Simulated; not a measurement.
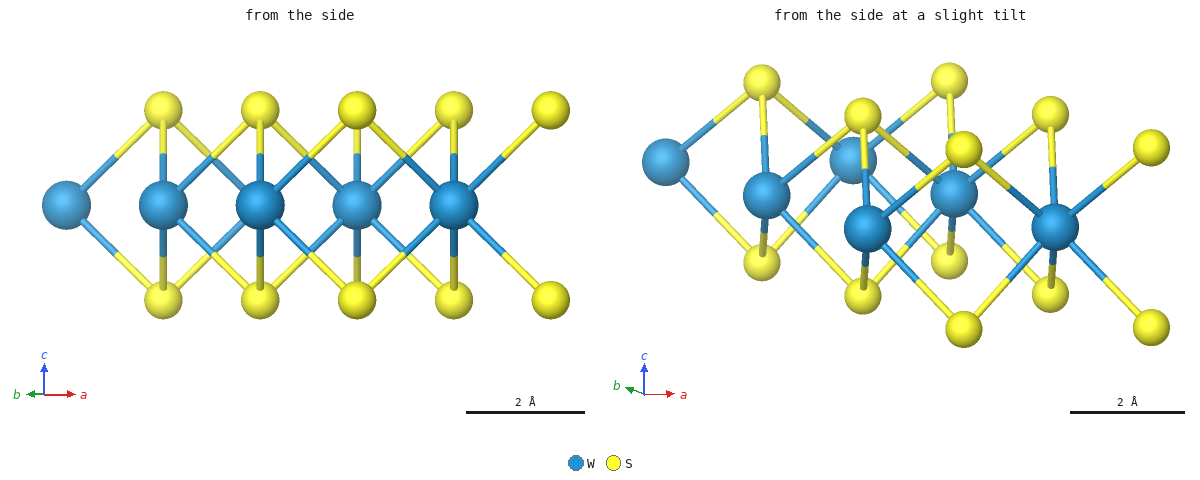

A ball-and-stick picture of a periodic sheet, seen from the side and from the side at a slight tilt. The surface normal points up in side views; the vacuum is left out. 2×3 cells are drawn in the plane, with atoms at the edges repeated.

The cell holds 1 W, 2 S.

### Which species face the vacuum on either side?

The top face ends in S, the bottom face in S. The two faces are alike.

### Estimate the thickness.

About 3.2 Å from the lowest to the highest atom.

### What is the stacking of atomic planes, top to bottom?

Three planes: S / W / S.

### Give the coordination of the atoms.

W is linked to six S in a trigonal prismatic arrangement at about 2.5 Å. Each S has three W in a trigonal pyramidal arrangement at about 2.5 Å. Not all metal-metal contacts are counted. The bonds build WS2 layers parallel to the surface.

The structure was taken from a structure listed in the Materials Project. The cell was then strained or its atoms displaced on purpose. It was the input of a calculation with the program.

At this level of theory the run's own cell isn't at rest (stretched, at -7 GPa and forces up to 2.1 eV/Å), so its distances can differ from those at equilibrium, the more so the softer the solid.

The LDA single point behind this (3 atoms in its input) took 14 s (wall time) on one thread of Intel Xeon at 2.7 GHz, with a peak memory of 0.41 GiB. The command was `dft run input.yaml --threads 1 --pin off --max-ram 2560MiB --backend cpu --events-out ev --progress --plain --runs-dir out`. The host was shared, so the time is rough. The program was a development build.
